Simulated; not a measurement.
**Y_i (4-fold void) (+2) in a 64-atom cell of YF3 (Pnma)**

Aim: the structure, spin and electronic states of Y_i (4-fold void) in YF3 (Pnma) with charge +2. The model is a cell of 64 host atoms with 1 Y put in.

Method: plane-wave PAW DFT, PBEsol and r2SCAN; relaxation and single points of a defect supercell at fixed charge in a uniform background.

### Step 1. Starting point

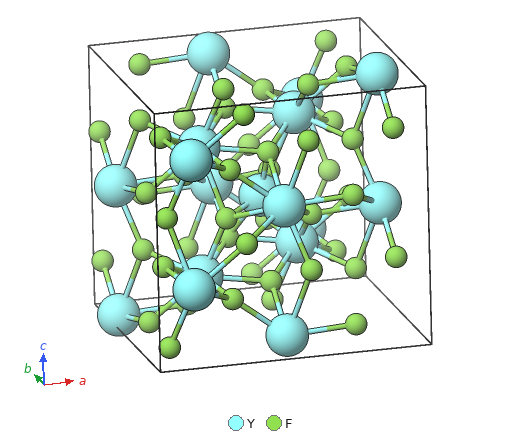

The cell as given, slightly off an axis (yttrium teal, fluorine green).

The cell holds 65 atoms: 17 Y and 48 F. Cell: a = 9.320 Å, b = 9.320 Å, c = 8.738 Å, α = 90.0°, β = 90.0°, γ = 85.6°. It derives from YF3 (space group Pnma). Nearest the centre at fractional (0.287, 0.217, 0.002): Y65 at 0.00 Å, F9 at 1.80 Å, F43 at 1.81 Å, F53 at 1.81 Å, F19 at 1.82 Å, F63 at 2.27 Å, Y7 at 2.59 Å, Y37 at 2.59 Å. The cell carries charge +2.

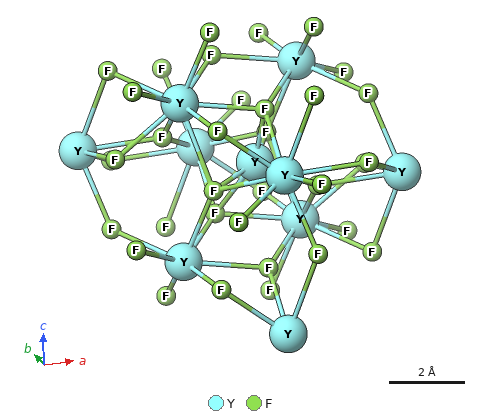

The atoms within 5 Å of the centre.

Screening for the image-charge correction: ε∞ = (2.82, 2.74, 2.68), ε0 = (10.04, 9.91, 15.72), from a response run on this crystal (DFPT, PBEsol) at that run's own cell.

The cell's shortest repeat is 8.7 Å.

Spin is on, and the cell's moment is fixed at 1 μB.

### Step 2. Geometry, PBEsol

Each atom starts 0.05 Å or so off its site in a random direction. Forces are taken at one point at (¼, ¼, ¼). The cell holds 2 electrons fewer than the neutral one, with a uniform background that keeps it neutral on the whole. The electron count is odd, so at least one spin is unpaired; this run locks the moment at 1 μB.

The input, qp2_M1.relax/input.yaml:

```yaml
crystal:
  lattice:
    - [6.33103595, 6.83936158, 0.0]
    - [-6.33103595, 6.83936158, 0.0]
    - [0.0, 0.0, 8.73806167]
  atoms:
    - { symbol: "Y", position: [0.19045052, 0.55954948, 0.46932742] }
    - { symbol: "Y", position: [0.69045052, 0.05954948, 0.46932742] }
    - { symbol: "Y", position: [0.05954948, 0.19045052, 0.21932742] }
    - { symbol: "Y", position: [0.55954948, 0.69045052, 0.21932742] }
    - { symbol: "Y", position: [0.44045052, 0.30954948, 0.28067258] }
    - { symbol: "Y", position: [0.94045052, 0.80954948, 0.28067258] }
    - { symbol: "Y", position: [0.30954948, 0.94045052, 0.03067258] }
    - { symbol: "Y", position: [0.80954948, 0.44045052, 0.03067258] }
    - { symbol: F, position: [0.30095837, 0.13589913, 0.1890046] }
    - { symbol: F, position: [0.80095837, 0.63589913, 0.1890046] }
    - { symbol: F, position: [0.44904163, 0.11410087, 0.4390046] }
    - { symbol: F, position: [0.94904163, 0.61410087, 0.4390046] }
    - { symbol: F, position: [0.36410087, 0.69904163, 0.0609954] }
    - { symbol: F, position: [0.86410087, 0.19904163, 0.0609954] }
    - { symbol: F, position: [0.38589913, 0.55095837, 0.3109954] }
    - { symbol: F, position: [0.88589913, 0.05095837, 0.3109954] }
    - { symbol: F, position: [0.38655222, 0.86344778, 0.29472565] }
    - { symbol: F, position: [0.88655222, 0.36344778, 0.29472565] }
    - { symbol: F, position: [0.36344778, 0.38655222, 0.04472565] }
    - { symbol: F, position: [0.86344778, 0.88655222, 0.04472565] }
    - { symbol: F, position: [0.13655222, 0.11344778, 0.45527435] }
    - { symbol: F, position: [0.63655222, 0.61344778, 0.45527435] }
    - { symbol: F, position: [0.11344778, 0.63655222, 0.20527435] }
    - { symbol: F, position: [0.61344778, 0.13655222, 0.20527435] }
    - { symbol: F, position: [0.11410087, 0.94904163, 0.1890046] }
    - { symbol: F, position: [0.61410087, 0.44904163, 0.1890046] }
    - { symbol: F, position: [0.13589913, 0.80095837, 0.4390046] }
    - { symbol: F, position: [0.63589913, 0.30095837, 0.4390046] }
    - { symbol: F, position: [0.05095837, 0.38589913, 0.0609954] }
    - { symbol: F, position: [0.55095837, 0.88589913, 0.0609954] }
    - { symbol: F, position: [0.19904163, 0.36410087, 0.3109954] }
    - { symbol: F, position: [0.69904163, 0.86410087, 0.3109954] }
    - { symbol: "Y", position: [0.19045052, 0.55954948, 0.96932742] }
    - { symbol: "Y", position: [0.69045052, 0.05954948, 0.96932742] }
    - { symbol: "Y", position: [0.05954948, 0.19045052, 0.71932742] }
    - { symbol: "Y", position: [0.55954948, 0.69045052, 0.71932742] }
    - { symbol: "Y", position: [0.44045052, 0.30954948, 0.78067258] }
    - { symbol: "Y", position: [0.94045052, 0.80954948, 0.78067258] }
    - { symbol: "Y", position: [0.30954948, 0.94045052, 0.53067258] }
    - { symbol: "Y", position: [0.80954948, 0.44045052, 0.53067258] }
    - { symbol: F, position: [0.30095837, 0.13589913, 0.6890046] }
    - { symbol: F, position: [0.80095837, 0.63589913, 0.6890046] }
    - { symbol: F, position: [0.44904163, 0.11410087, 0.9390046] }
    - { symbol: F, position: [0.94904163, 0.61410087, 0.9390046] }
    - { symbol: F, position: [0.36410087, 0.69904163, 0.5609954] }
    - { symbol: F, position: [0.86410087, 0.19904163, 0.5609954] }
    - { symbol: F, position: [0.38589913, 0.55095837, 0.8109954] }
    - { symbol: F, position: [0.88589913, 0.05095837, 0.8109954] }
    - { symbol: F, position: [0.38655222, 0.86344778, 0.79472565] }
    - { symbol: F, position: [0.88655222, 0.36344778, 0.79472565] }
    - { symbol: F, position: [0.36344778, 0.38655222, 0.54472565] }
    - { symbol: F, position: [0.86344778, 0.88655222, 0.54472565] }
    - { symbol: F, position: [0.13655222, 0.11344778, 0.95527435] }
    - { symbol: F, position: [0.63655222, 0.61344778, 0.95527435] }
    - { symbol: F, position: [0.11344778, 0.63655222, 0.70527435] }
    - { symbol: F, position: [0.61344778, 0.13655222, 0.70527435] }
    - { symbol: F, position: [0.11410087, 0.94904163, 0.6890046] }
    - { symbol: F, position: [0.61410087, 0.44904163, 0.6890046] }
    - { symbol: F, position: [0.13589913, 0.80095837, 0.9390046] }
    - { symbol: F, position: [0.63589913, 0.30095837, 0.9390046] }
    - { symbol: F, position: [0.05095837, 0.38589913, 0.5609954] }
    - { symbol: F, position: [0.55095837, 0.88589913, 0.5609954] }
    - { symbol: F, position: [0.19904163, 0.36410087, 0.8109954] }
    - { symbol: F, position: [0.69904163, 0.86410087, 0.8109954] }
    - { symbol: "Y", position: [0.287349, 0.217469, 0.00173] }
  host:
    repeats: [1, 1, 2]
    atoms:
      - { symbol: "Y", position: [0.19045052, 0.55954948, 0.93865484] }
      - { symbol: "Y", position: [0.69045052, 0.05954948, 0.93865484] }
      # ... 30 more atoms of the perfect host
total_charge: 2
basis:
  ecutwfc: 420
  xc_grid: 2
hamiltonian:
  xc: pbesol
kpoints:
  mp_grid: { grid: [1, 1, 1], shift: [0.25, 0.25, 0.25] }
magnetization:
  spin_polarized: true
  initial_magnetization: 1
  spin_locking: { lock_magnetization: hard }
scf:
  occupations: { method: fixed }
  max_iter: 60
output:
  forces: true
  charged_corrections:
    epsilon: [2.82, 2.74, 2.68]
    static_epsilon: [10.04, 9.91, 15.72]
    defect_position: [0.287349, 0.217469, 0.00173]
relax:
  f_tol: 0.02
  max_steps: 80
  random_displacement: { amplitude: 0.05, seed: 8764 }
checkpoint:
  write: "../qp2_M1.relax.run"
  compress: false
  write_wavefunctions: true
  write_every: 100000
```

Launch:

```
> dft run input.yaml --threads 4 --pin off --max-ram 7536MiB --backend cpu --events-out ev --progress --plain --runs-dir out
```

Numbers of over 12 decimals in the logs are rounded to 6 here.

The log of the run:

```text
[... repeated set-up lines and file paths are left out, and long positions are rounded to six places ...]
Engine: dft, aarch64-unknown-linux-gnu
Pseudopotentials: kind: paw
Pseudopotential: Y, paw, valence charge 11, recommended cutoff 420 eV (normal), Y.paw
Pseudopotential: F, paw, valence charge 7, recommended cutoff 420 eV (normal), F.paw
Functional definition: PBEsol
  exchange = pbesol_x
  correlation = pbesol_c
Crystal: 65 atoms, lattice volume = 756.720 Å³
Basis set: ecut = 420 eV, 14795 PW (Γ), exchange–correlation on 128×128×120 points (8 copies of the dense FFT grid, shifted against one another)
Bands: 326, of which v1, the nominal top of the filled ones, is band 261 counted from 1 (260 counted from 0)
Symmetry: 1 space group operations
k-points: 1
Non-local potential: Y, projectors of the file, l = 0: 3, l = 1: 2, l = 2: 2, l = 3: 1
Non-local potential: F, projectors of the file, l = 0: 2, l = 1: 2, l = 2: 1
PAW form: soft (Blöchl's): semilocal exchange-correlation on the pseudo side does not see the compensation charge
PAW frozen core: Y, regenerated for the run's functional, and the local potential with it (the file was generated under x = pbe(κ = 0.804, μ = 0.219515), c = pbe(β = 0.066725))
PAW frozen core: F, regenerated for the run's functional, and the local potential with it (the file was generated under x = pbe(κ = 0.804, μ = 0.219515), c = pbe(β = 0.066725))
PAW one-centre angular grid: Y, 590 points (default); XC on 64 Gauss nodes
PAW one-centre angular grid: F, 110 points (default); XC on 64 Gauss nodes
Initial density: superposition of atomic densities (chi_scale 0.1, normalization cell, long waves kept (reshape's long-wave potential 0.63 eV rms))
Starting moments: Σ|m| = 1 μB on 65 of 65 sites
Initial wavefunctions: pseudopotential atomic-orbital guess
Functional: x = pbesol(κ = 0.804, μ = 0.123457), c = pbesol(β = 0.046)
SCF iter   1: F=—  HF=-103116.289904 eV  |F-HF|=—  |Δ(HF+E_count)|=         —  Δρ=7.20e-2 (↑6.77e-2 ↓7.20e-2)  dr2=2.50e2  dr2_m=6.40e-1  M=1.000 μB ∫|m|=1.069 μB  β_m=0.30  ethr=3.10e-3  ⟨swp⟩=5.0  Hψ=1967  notcnv=0  defer=126
preconditioner: auto → Resta (q_TF=auto, 2.564 Å⁻¹)  ε∞=4.5  [insulator: Δε(μ)=0.136 eV  Ē_g=15.798 eV  n_scr=218 (ndim 8)  ℏωp=29.6 eV  f_vac=0.000  ε∞_Penn≈4.5]
spin=Collinear: Resta preconditioning applied to the charge; magnetization (m = ρ↑ − ρ↓) channel mixes plain (no charge-response kernel on spin).
SCF iter   2: F=—  HF=-103086.894850 eV  |F-HF|=—  |Δ(HF+E_count)|=    2.94e1  Δρ=2.75e-2 (↑2.75e-2 ↓2.74e-2)  dr2=2.76e1  dr2_m=1.98e-1  M=1.000 μB ∫|m|=1.091 μB  β_m=0.33  ethr=3.10e-3  ⟨swp⟩=3.0  Hψ=1493  notcnv=0  defer=127
SCF iter   3: F=—  HF=-103081.113982 eV  |F-HF|=—  |Δ(HF+E_count)|=    5.78e0  Δρ=1.50e-2 (↑1.50e-2 ↓1.46e-2)  dr2=9.99e0  dr2_m=8.30e-2  M=1.000 μB ∫|m|=1.070 μB  β_m=0.49  ethr=3.10e-3  ⟨swp⟩=2.0  Hψ=865  notcnv=0  defer=126
SCF iter   4: F=—  HF=-103078.199632 eV  |F-HF|=—  |Δ(HF+E_count)|=    2.91e0  Δρ=5.18e-3 (↑5.18e-3 ↓4.93e-3)  dr2=1.27e0  dr2_m=4.76e-3  M=1.000 μB ∫|m|=1.045 μB  β_m=0.57  ethr=1.92e-3  ⟨swp⟩=3.0  Hψ=1224  notcnv=0  defer=127
SCF iter   5: F=—  HF=-103077.973064 eV  |F-HF|=—  |Δ(HF+E_count)|=   2.27e-1  Δρ=2.26e-3 (↑2.25e-3 ↓2.26e-3)  dr2=1.35e-1  dr2_m=8.50e-4  M=1.000 μB ∫|m|=1.038 μB  β_m=0.77  ethr=2.44e-4  ⟨swp⟩=3.0  Hψ=1141  notcnv=0  defer=127
SCF iter   6: F=—  HF=-103078.003506 eV  |F-HF|=—  |Δ(HF+E_count)|=   3.04e-2  Δρ=9.96e-4 (↑9.96e-4 ↓9.91e-4)  dr2=1.91e-2  dr2_m=4.34e-5  M=1.000 μB ∫|m|=1.037 μB  β_m=0.72  ethr=2.60e-5  ⟨swp⟩=2.5  Hψ=900  notcnv=0  defer=127
SCF iter   7: F=—  HF=-103078.005041 eV  |F-HF|=—  |Δ(HF+E_count)|=   1.53e-3  Δρ=3.08e-4 (↑3.06e-4 ↓3.08e-4)  dr2=1.97e-3  dr2_m=7.14e-6  M=1.000 μB ∫|m|=1.037 μB  β_m=0.80  ethr=3.67e-6  ⟨swp⟩=2.0  Hψ=1016  notcnv=0  defer=127
SCF iter   8: F=—  HF=-103078.007983 eV  |F-HF|=—  |Δ(HF+E_count)|=   2.94e-3  Δρ=1.57e-4 (↑1.57e-4 ↓1.49e-4)  dr2=4.77e-4  dr2_m=1.11e-6  M=1.000 μB ∫|m|=1.036 μB  β_m=0.77  ethr=3.78e-7  ⟨swp⟩=2.0  Hψ=1081  notcnv=0  defer=127
SCF iter   9: F=—  HF=-103078.008164 eV  |F-HF|=—  |Δ(HF+E_count)|=   1.81e-4  Δρ=2.87e-5 (↑2.87e-5 ↓2.82e-5)  dr2=1.90e-5  dr2_m=1.51e-7  M=1.000 μB ∫|m|=1.036 μB  β_m=0.86  ethr=9.16e-8  ⟨swp⟩=2.0  Hψ=1010  notcnv=0  defer=127
SCF iter  10: F=-103078.008183 eV  HF=-103078.008185 eV  |F-HF|=2.36e-6  |Δ(HF+E_count)|=   2.14e-5  Δρ=1.92e-5 (↑1.88e-5 ↓1.92e-5)  dr2=6.97e-6  dr2_m=8.39e-9  M=1.000 μB ∫|m|=1.036 μB  ethr=1.92e-9  ⟨swp⟩=4.0  Hψ=1707  notcnv=0
SCF 1 converged in 10 iterations: F = -103078.008183 eV  dr2 = 6.97e-6
  greatest PAW one-centre occupation: 0.994 electrons in one spin orbital (limit 2), on the Y atom at site 64 (counted from 0), in its partial waves of l = 0
relax step   1: F+E_penalty+E_count = -103078.00818301 eV  Δ(F+E_penalty+E_count) = +0.000e0 eV  max|allowed force component| = 9.599e0 eV/Å  Δτ_max = 0.0000 Å  (10 SCF iters, dr2 threshold 1.00e-5 eV, accepted)
[... the SCF cycles and remarks between the steps are left out from here to the last step ...]
relax step   2: F+E_penalty+E_count = -103085.00253796 eV  Δ(F+E_penalty+E_count) = -6.994e0 eV  max|allowed force component| = 4.388e0 eV/Å  Δτ_max = 0.1949 Å  (6 SCF iters, dr2 threshold 1.00e-4 eV, accepted)
relax step   3: F+E_penalty+E_count = -103087.50479645 eV  Δ(F+E_penalty+E_count) = -2.502e0 eV  max|allowed force component| = 7.361e-1 eV/Å  Δτ_max = 0.1990 Å  (6 SCF iters, dr2 threshold 1.00e-4 eV, accepted)
relax step   4: F+E_penalty+E_count = -103088.02827829 eV  Δ(F+E_penalty+E_count) = -5.235e-1 eV  max|allowed force component| = 3.576e-1 eV/Å  Δτ_max = 0.2000 Å  (6 SCF iters, dr2 threshold 3.39e-5 eV, accepted)
relax step   5: F+E_penalty+E_count = -103088.10134396 eV  Δ(F+E_penalty+E_count) = -7.307e-2 eV  max|allowed force component| = 2.320e-1 eV/Å  Δτ_max = 0.2000 Å  (7 SCF iters, dr2 threshold 7.99e-6 eV, accepted)
relax step   6: F+E_penalty+E_count = -103088.13520747 eV  Δ(F+E_penalty+E_count) = -3.386e-2 eV  max|allowed force component| = 1.584e-1 eV/Å  Δτ_max = 0.0870 Å  (6 SCF iters, dr2 threshold 1.27e-5 eV, accepted)
relax step   7: F+E_penalty+E_count = -103088.13596684 eV  Δ(F+E_penalty+E_count) = -7.594e-4 eV  max|allowed force component| = 1.727e-1 eV/Å  Δτ_max = 0.0381 Å  (5 SCF iters, dr2 threshold 1.06e-5 eV, accepted)
relax step   8: F+E_penalty+E_count = -103088.13983279 eV  Δ(F+E_penalty+E_count) = -3.866e-3 eV  max|allowed force component| = 4.170e-2 eV/Å  Δτ_max = 0.0370 Å  (5 SCF iters, dr2 threshold 1.39e-5 eV, accepted)
relax step   9: F+E_penalty+E_count = -103088.14084500 eV  Δ(F+E_penalty+E_count) = -1.012e-3 eV  max|allowed force component| = 2.803e-2 eV/Å  Δτ_max = 0.0194 Å  (6 SCF iters, accepted)
SCF iter   1: F=—  HF=-103088.139956 eV  |F-HF|=—  |Δ(HF+E_count)|=         —  Δρ=2.46e-4 (↑2.46e-4 ↓1.97e-4)  dr2=1.03e-3  dr2_m=4.34e-5  M=1.000 μB ∫|m|=1.032 μB  β_m=0.30  ethr=1.68e-6  ⟨swp⟩=5.0  Hψ=1373  notcnv=0  defer=127
SCF iter   2: F=—  HF=-103088.139818 eV  |F-HF|=—  |Δ(HF+E_count)|=   1.38e-4  Δρ=1.63e-4 (↑1.63e-4 ↓1.34e-4)  dr2=4.30e-4  dr2_m=1.78e-5  M=1.000 μB ∫|m|=1.032 μB  β_m=0.57  ethr=1.97e-7  ⟨swp⟩=1.5  Hψ=697  notcnv=0  defer=126
SCF iter   3: F=—  HF=-103088.139745 eV  |F-HF|=—  |Δ(HF+E_count)|=   7.33e-5  Δρ=2.76e-5 (↑2.76e-5 ↓2.67e-5)  dr2=1.19e-5  dr2_m=4.28e-7  M=1.000 μB ∫|m|=1.032 μB  β_m=0.60  ethr=8.26e-8  ⟨swp⟩=2.5  Hψ=1022  notcnv=0  defer=123
SCF iter   4: F=—  HF=-103088.141114 eV  |F-HF|=—  |Δ(HF+E_count)|=   1.37e-3  Δρ=1.16e-5 (↑1.16e-5 ↓9.85e-6)  dr2=2.07e-6  dr2_m=9.67e-8  M=1.000 μB ∫|m|=1.032 μB  β_m=0.69  ethr=2.28e-9  ⟨swp⟩=2.0  Hψ=1013  notcnv=0  defer=123
iter 5 did not close the SCF: its close was put off for a magnetic moment that had not settled (scf_convergence_deferred on its scf_iter line)
SCF iter   5: F=-103088.141115 eV  HF=-103088.141115 eV  |F-HF|=3.80e-9  |Δ(HF+E_count)|=   1.95e-7  Δρ=2.09e-6 (↑2.09e-6 ↓1.89e-6)  dr2=9.34e-8  dr2_m=1.57e-9  M=1.000 μB ∫|m|=1.032 μB  β_m=0.82  ethr=1.92e-11  ⟨swp⟩=2.5  Hψ=2178  notcnv=0
SCF iter   6: F=-103088.141115 eV  HF=-103088.141115 eV  |F-HF|=9.24e-9  |Δ(HF+E_count)|=   2.44e-8  Δρ=9.95e-7 (↑9.74e-7 ↓9.95e-7)  dr2=1.89e-8  dr2_m=6.03e-11  M=1.000 μB ∫|m|=1.032 μB  ethr=1.79e-11  ⟨swp⟩=1.5  Hψ=1680  notcnv=0
SCF 10 converged in 6 iterations: F = -103088.141115 eV  dr2 = 1.89e-8
relax step  10: F+E_penalty+E_count = -103088.14111456 eV  Δ(F+E_penalty+E_count) = -2.696e-4 eV  max|allowed force component| = 5.194e-3 eV/Å  Δτ_max = 0.0087 Å  (6 SCF iters, accepted)
NSCF: frozen V_eff on 1 k-points
the band table was solved once a step of the walk had ended and its energy, with any forces and stress, was formed, with the checks that follow a solve (2718 applications of the Hamiltonian). They found nothing against the state; [...]
SCF converged after 6 iterations
Stability checked in part: among states of this total moment the steps that led to this state did not find it unstable. No probe was made; neither looks for a lower state of another moment (fixed_total_moment; see scf.lower_state_search)
Magnetization: 1.0000 μB (261.0000 up, 260.0000 down)
Absolute magnetization: 1.0353 μB (∫|ρ↑−ρ↓|, with the PAW one-centre terms)
Spin contamination: 0.0012 ħ² per cell (⟨S²⟩ above its minimum at these occupations)
Per-site moments (μB) at R_I (Å): [(3.3643000298719494e-5, 0.924069), (0.000190583, 0.918845), (0.026372, 0.903114), [... 62 left out ...]
Free energy (F): -103088.141115 eV
Harris-Foulkes:  -103088.141115 eV  (|F-HF|=9.24e-9)
Internal energy: -103088.141115 eV  (E = F + TS)
E sigma→0 (E₀):  -103088.141115 eV
Fermi energy:    11.674668 (↑ 11.674668, ↓ 6.118352) eV
--- Per-component energies (eV) ---
  E_band       = -2430.181008
  E_kinetic    = 15112.013912
  E_local      = -32710.671512  (includes V_loc(G=0)·N_el)
  E_nonlocal   = 4406.769179
  E_hartree    = 11560.817591
  E_xc         = -6717.539292
  E_vxc        = -8269.845922  (∫ρ·V_xc dr)
  E_paw        = -56446.403835  (= ΣΔE_a)
  E_vpaw       = -4090.172879  (= ΣTr[D̂ρ^β])
  E_aug_tail   = 0.098251  (compensation charges beyond the density's cutoff)
  E_ewald      = -38297.791793
  E_core_change = 4.566384  (= ΣΔE_core)
  E_smearing   = -0.000000  (= −TS)
  E_closure    = 0.000000  (closes the sum)
  E_deformation_potential = 35.288684  (in the stress; not in F)
  Σ components = -103088.141115   (vs F -103088.141115, Δ=0.00e0)
--- Forces (eV/Å), atoms counted from 1 ---
  atom   1  Y      0.00152203     0.00008982     0.00028938
  atom   2  Y     -0.00416566     0.00057680     0.00096771
  [... 4 atoms left out ...]
  atom   7  Y     -0.00230255    -0.00016707    -0.00062757
  [... 1 atom left out ...]
  atom   9  F     -0.00008407     0.00020492     0.00029370
  [... 9 atoms left out ...]
  atom  19  F     -0.00252292    -0.00233361    -0.00222714
  [... 9 atoms left out ...]
  atom  29  F     -0.00306422     0.00276033    -0.00061938
  [... 7 atoms left out ...]
  atom  37  Y     -0.00062176    -0.00100693    -0.00012902
  [... 3 atoms left out ...]
  atom  41  F     -0.00060047    -0.00298567    -0.00080396
  [... 1 atom left out ...]
  atom  43  F      0.00082515     0.00150963    -0.00072327
  [... 9 atoms left out ...]
  atom  53  F      0.00110581    -0.00028254    -0.00010908
  [... 9 atoms left out ...]
  atom  63  F     -0.00275070     0.00131798    -0.00045952
  [... 1 atom left out ...]
  atom  65  Y      0.00118749    -0.00379943     0.00458602
  max |Σ_I F_I| component: 2.74e-5 eV/Å
--- Charged-cell corrections in eV (Makov–Payne, q = +2.000 e, ε = [10.040, 9.910, 15.720]) ---
  F (periodic)     = -103088.141115  (uncorrected; the corrections below are reported, never added to it)
  E_corr1          = +0.750577  (monopole, q²α_M/2ε̄L, of the cell on which ε is isotropic)
  F Makov-Payne    = -103087.390537  (F + E_corr1; no measured alignment; for a localised charge, not one spread in a band: unchecked)
  no potential alignment in this run, which stands beside a crystal: run the host's input off dft write-host-input, and read the two finished runs by dft place-levels (neither reads a slab, a wire or a sheet, whose cell leaves a vacuum)
--- Band table (eV) ---
  k-point 0 ↑: bands = ["-32.5020", "-32.4681", "-32.4128", "-32.4071", [... 318 left out ...] "16.1545", "16.1828", "16.2645", "16.2735"]
  k-point 0 ↓: bands = ["-32.4730", "-32.4632", "-32.4121", "-32.4064", [... 318 left out ...] "16.1783", "16.2029", "16.2799", "16.3041"]
--- Relaxed structure (10 steps of the walk, 10 accepted, 0 SCFs on fresh bases) ---
  F+E_penalty+E_count = -103088.14111456 eV   max|allowed force component| = 5.194e-3 eV/Å
  atoms:
    - { symbol: Y, position: [0.188786, 0.566911, 0.464500] }
    - { symbol: Y, position: [0.689569, 0.048647, 0.464207] }
    [... 4 atoms left out ...]
    - { symbol: Y, position: [0.313734, 0.916904, 0.051738] }
    [... 1 atom left out ...]
    - { symbol: F, position: [0.311931, 0.137654, 0.191124] }
    [... 9 atoms left out ...]
    - { symbol: F, position: [0.357020, 0.419926, 0.079497] }
    [... 9 atoms left out ...]
    - { symbol: F, position: [0.063795, 0.378121, 0.060098] }
    [... 7 atoms left out ...]
    - { symbol: Y, position: [0.485027, 0.299551, 0.720000] }
    [... 3 atoms left out ...]
    - { symbol: F, position: [0.292514, 0.148814, 0.710841] }
    [... 1 atom left out ...]
    - { symbol: F, position: [0.452902, 0.091472, 0.943469] }
    [... 9 atoms left out ...]
    - { symbol: F, position: [0.130048, 0.081546, 0.935964] }
    [... 9 atoms left out ...]
    - { symbol: F, position: [0.161822, 0.381074, 0.799264] }
    [... 1 atom left out ...]
    - { symbol: Y, position: [0.269573, 0.247096, -0.031999] }
```

Run time: 6.7 min. Hardware: 4 threads of Arm Neoverse N1, shared host; peak memory 2.8 GiB.

(Continued in part 2 of 2.)

[Logs are printed without paths, hosts, clocks, repeated set-up lines and the standing remarks that a program may print on its own settings, such as how far it seeks lower states.]

[Hosts, paths, dates, database ids (printed as entryN), source tags and the programs' standing remarks are cut or masked in the printed files.]

[A defect's name tells the site on which it was built; relaxed atoms can leave that site.]

[For some hosts the program warned that the k-mesh of the response run may be too coarse for force constants and the static dielectric constant; such warnings are not shown here.]
